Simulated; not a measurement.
# KBH4: single-point calculation

System: KBH4 (12 atoms in the cell).
Method: DFT PBE, scalar-relativistic, plane waves, PAW, no spin polarisation.

The structure derives from a Materials Project entry. It belongs to a series of runs on one base structure; here: structure listed in a database for this formula (P2_1/m, No. 11); cell x1. Figures and captions count atoms from 1; the log counts them from 0 in places.

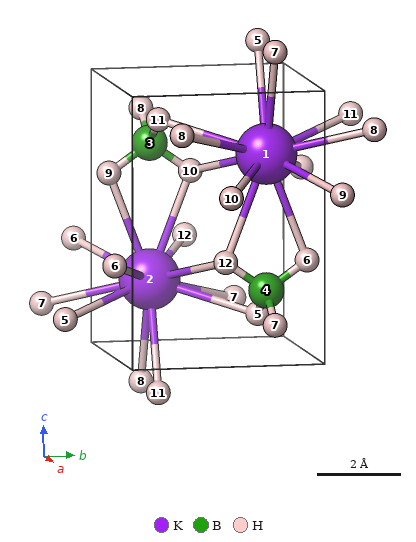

Figure 1. The input geometry (ball-and-stick view of the cell of the calculation, seen slightly off an axis; bonded neighbours outside the cell are drawn too; atoms are numbered from 1 in the order of the input). An atom can appear more than once, as a periodic image.

## Input
```yaml
crystal:
  lattice:
    - [4.7511641221, 0.0, 0.0019969059]
    - [0.0, 4.752863001, 0.0]
    - [-0.0050062911, 0.0, 6.6707493633]
  atoms:
    - { symbol: K, position: [0.7500212757, 0.75, 0.7497954497] }
    - { symbol: K, position: [0.2499787243, 0.25, 0.2502045503] }
    - { symbol: B, position: [0.250050221, 0.25, 0.7501729488] }
    - { symbol: B, position: [0.749949779, 0.75, 0.2498270512] }
    - { symbol: H, position: [0.5383908717, 0.75, 0.1434652373] }
    - { symbol: H, position: [0.7499872218, 0.9614422283, 0.3561808241] }
    - { symbol: H, position: [0.9614658406, 0.75, 0.1435145499] }
    - { symbol: H, position: [0.0385341594, 0.25, 0.8564854501] }
    - { symbol: H, position: [0.2500127782, 0.0385577717, 0.6438191759] }
    - { symbol: H, position: [0.2500127782, 0.4614422283, 0.6438191759] }
    - { symbol: H, position: [0.4616091283, 0.25, 0.8565347627] }
    - { symbol: H, position: [0.7499872218, 0.5385577717, 0.3561808241] }
basis:
  ecutwfc: 420
kpoints:
  mp_grid: { grid: [4, 4, 4] }
hamiltonian:
  xc: pbe
scf:
  occupations: { method: gaussian, width: 0.1 }
output:
  forces: true
  stress: true
  eigenvalues: true
```

Machine: 1 thread of AMD EPYC (Zen 5), 16 GiB of memory available, shared host.

Run as:
```bash
dft run input.yaml --threads 1 --pin off --max-ram 2560MiB --backend cpu --events-out ev --progress --plain --runs-dir out
```

## The program's output
```
Engine: dft, x86_64-unknown-linux-gnu
Pseudopotentials: kind: paw
Pseudopotential: K, paw, valence charge 9, recommended cutoff 420 eV (normal), K.paw
Pseudopotential: B, paw, valence charge 3, recommended cutoff 420 eV (normal), B.paw
Pseudopotential: H, paw, valence charge 1, recommended cutoff 420 eV (normal), H.paw
Functional definition: PBE
  parameter kappa = 0.804
  parameter beta = 0.06672455060314922
  exchange = pbe_x(kappa = kappa, mu = beta*pi^2/3)
  correlation = pbe_c(beta = beta)
Crystal: 12 atoms, lattice volume = 150.636 Å³
Basis set: ecut = 420 eV, 2943 PW (Γ), exchange–correlation on 64×64×90 points (8 copies of the dense FFT grid, shifted against one another)
Bands: 28, of which v1, the nominal top of the filled ones, is band 16 counted from 1 (15 counted from 0)
Symmetry: 4 space group operations
Space group: P21/m (ITA 11), of the structure as read, at distance tolerance 5.3e-5 Å
k-points: 30 of 64
Non-local potential: K, projectors of the file, l = 0: 3, l = 1: 2, l = 2: 2
Non-local potential: B, projectors of the file, l = 0: 2, l = 1: 2, l = 2: 1
Non-local potential: H, projectors of the file, l = 0: 2, l = 1: 1
PAW form: soft (Blöchl's): semilocal exchange-correlation on the pseudo side does not see the compensation charge
PAW one-centre angular grid: K, 110 points (default); XC on 64 Gauss nodes
PAW one-centre angular grid: B, 110 points (default); XC on 64 Gauss nodes
PAW one-centre angular grid: H, 110 points (default); XC on 64 Gauss nodes
Initial density: superposition of atomic densities (neutral atoms: chi_scale 0, normalization atom), corrected by the library's trained network
Initial wavefunctions: pseudopotential atomic-orbital guess
Functional: x = pbe(κ = 0.804, μ = 0.2195149727645171), c = pbe(β = 0.06672455060314922)
SCF iter   1: F=—  HF=-3519.167678 eV  |F-HF|=—  |Δ(HF+E_count)|=         —  Δρ=4.80e-4  dr2=2.12e-4  ethr=1.77e-3  ⟨swp⟩=8.8  Hψ=5082  notcnv=0  defer=5
preconditioner: auto → Resta (q_TF=auto, 2.107 Å⁻¹)  ε∞=2.2  [insulator: Δε(μ)=6.123 eV  Ē_g=14.747 eV  σ=0.100 eV  W_gap=1.00  n_scr=28 (ndim 8)  ℏωp=16.0 eV  f_vac=0.051  D(μ)=0.00/eV (n_scr^D=0)  ε∞_Penn≈2.2]
SCF iter   2: F=—  HF=-3519.168141 eV  |F-HF|=—  |Δ(HF+E_count)|=   4.63e-4  Δρ=2.77e-4  dr2=5.87e-5  ethr=6.61e-7  ⟨swp⟩=2.0  Hψ=1557  notcnv=0  defer=6
SCF iter   3: F=—  HF=-3519.168477 eV  |F-HF|=—  |Δ(HF+E_count)|=   3.35e-4  Δρ=6.36e-5  dr2=5.34e-6  ethr=1.84e-7  ⟨swp⟩=2.9  Hψ=1054  notcnv=0
automatic band count: iteration 3 solves 24 bands in place of 28: the levels show a gap, and the empty bands left out lie too high to hold charge; the band table lists the bands solved (type scf.n_extra_bands for more)
SCF iter   4: F=—  HF=-3519.168486 eV  |F-HF|=—  |Δ(HF+E_count)|=   8.85e-6  Δρ=1.86e-5  dr2=4.71e-7  ethr=1.67e-8  ⟨swp⟩=2.1  Hψ=999  notcnv=0
iter 5 did not close the SCF: its close was put off for the readings that it lacked (scf_convergence_deferred on its scf_iter line)
SCF iter   5: F=-3519.168486 eV  HF=-3519.168486 eV  |F-HF|=6.15e-8  |Δ(HF+E_count)|=   7.62e-7  Δρ=4.90e-6  dr2=2.78e-8  ethr=1.47e-9  ⟨swp⟩=2.0  Hψ=1082  notcnv=0
SCF iter   6: F=-3519.168486 eV  HF=-3519.168486 eV  |F-HF|=3.80e-10  |Δ(HF+E_count)|=   6.97e-8  Δρ=1.13e-6  dr2=1.63e-9  ethr=8.68e-11  ⟨swp⟩=5.8  Hψ=2849  notcnv=0
SCF 1 converged in 6 iterations: F = -3519.168486 eV  dr2 = 1.63e-9
  greatest PAW one-centre occupation: 0.987 electrons in one spin orbital (limit 2), on the K atom at site 1 (counted from 0), in its partial waves of l = 0
SCF converged after 6 iterations
Free energy (F): -3519.168486 eV
Harris-Foulkes:  -3519.168486 eV  (|F-HF|=3.80e-10)
Internal energy: -3519.168486 eV  (E = F + TS)
E sigma→0 (E₀):  -3519.168486 eV
Fermi energy:    1.870303 eV
--- Per-component energies (eV) ---
  E_band       = -303.481730
  E_kinetic    = 718.584868
  E_local      = -1532.527333  (includes V_loc(G=0)·N_el)
  E_nonlocal   = 60.700036
  E_hartree    = 509.553626
  E_xc         = -408.293135
  E_vxc        = -500.793772  (∫ρ·V_xc dr)
  E_paw        = -1725.331833  (= ΣΔE_a)
  E_vpaw       = -68.541765  (= ΣTr[D̂ρ^β])
  E_aug_tail   = -0.010535  (compensation charges beyond the density's cutoff)
  E_ewald      = -1141.844180
  E_smearing   = -0.000000  (= −TS)
  E_closure    = 0.000000  (closes the sum)
  Σ components = -3519.168486   (vs F -3519.168486, Δ=0.00e0)
--- Forces (eV/Å), atoms counted from 1 ---
  atom   1  K      0.00003268     0.00000000     0.00220482
  atom   2  K     -0.00003268    -0.00000000    -0.00220482
  atom   3  B     -0.00036473     0.00000000     0.00088458
  atom   4  B      0.00036473    -0.00000000    -0.00088458
  atom   5  H      0.00128577     0.00000000     0.00125866
  atom   6  H     -0.00003993    -0.00013532     0.00003574
  atom   7  H     -0.00146446     0.00000000     0.00137311
  atom   8  H      0.00146446    -0.00000000    -0.00137311
  atom   9  H      0.00003993     0.00013532    -0.00003574
  atom  10  H      0.00003993    -0.00013532    -0.00003574
  atom  11  H     -0.00128577    -0.00000000    -0.00125866
  atom  12  H     -0.00003993     0.00013532     0.00003574
  max |Σ_I F_I| component: 4.88e-19 eV/Å
--- Stress (GPa, compression-positive) ---
        0.003305       0.000000       0.002022
        0.000000       0.002907      -0.000000
        0.002022      -0.000000       0.001889
  P = ⅓ Tr σ = 0.0027 GPa (0.027 kbar)
--- Band table (eV; the first three rows and the last of 30) ---
  k-point 0: bands = ["-28.3402", "-28.3344", "-11.8963", "-11.8459", "-11.8458", "-11.8120", "-11.8120", "-11.8100", "-7.1118", "-6.6318", "-2.2378", "-1.5894", "-1.5878", "-1.4550", "-1.1950", "-1.1920", "5.0096", "5.2254", "6.5628", "6.5671", "6.5744", "7.0465", "8.1467", "8.1880"]
  k-point 1: bands = ["-28.3393", "-28.3352", "-11.8888", "-11.8410", "-11.8409", "-11.8281", "-11.8167", "-11.8167", "-7.0149", "-6.6704", "-2.2058", "-1.6525", "-1.5789", "-1.5775", "-1.2199", "-1.2168", "4.9335", "5.7136", "5.9903", "6.9179", "6.9220", "7.0084", "8.2674", "8.5519"]
  k-point 2: bands = ["-28.3373", "-28.3373", "-11.8638", "-11.8636", "-11.8314", "-11.8312", "-11.8263", "-11.8262", "-6.8140", "-6.8132", "-2.0113", "-2.0097", "-1.5673", "-1.5660", "-1.2465", "-1.2431", "5.2769", "5.2785", "6.4219", "6.4268", "7.6496", "7.6505", "8.3510", "8.3600"]
  k-point 29: bands = ["-28.3346", "-28.3346", "-11.8706", "-11.8706", "-11.8702", "-11.8702", "-11.8526", "-11.8526", "-6.5412", "-6.5412", "-1.9959", "-1.9959", "-1.9943", "-1.9943", "-1.6832", "-1.6832", "6.4485", "6.4485", "6.4545", "6.4545", "7.7164", "7.7164", "9.2645", "9.2645"]
```

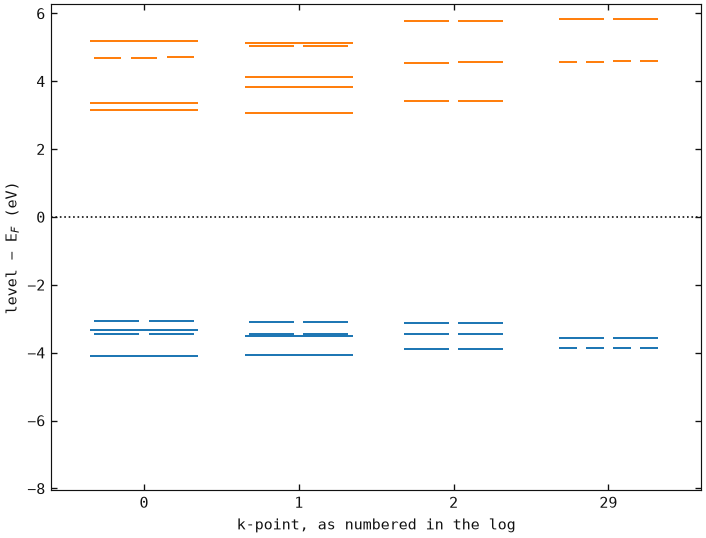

Figure 2. Kohn–Sham levels near the Fermi level (dotted) at the few k-points that the log prints; levels within 0.02 eV of each other stand side by side. Among these points the highest filled and lowest empty levels are 6.13 eV apart, which is the gap on the mesh.

## Results in brief

| quantity | value |
| --- | --- |
| outcome | converged |
| space group (tolerance 0.01 Å) | P4₂/nmc (137) |
| electrons treated | 32 |
| free energy | −3519.1685 eV |
| Fermi energy | 1.870 eV |
| gap on the k-point mesh | 6.13 eV |
| pressure | 0.00 GPa |
| largest force (length of the vector) | 0.002 eV/Å |
| wall time | 1.9 s |
| peak memory | 0.47 GiB |
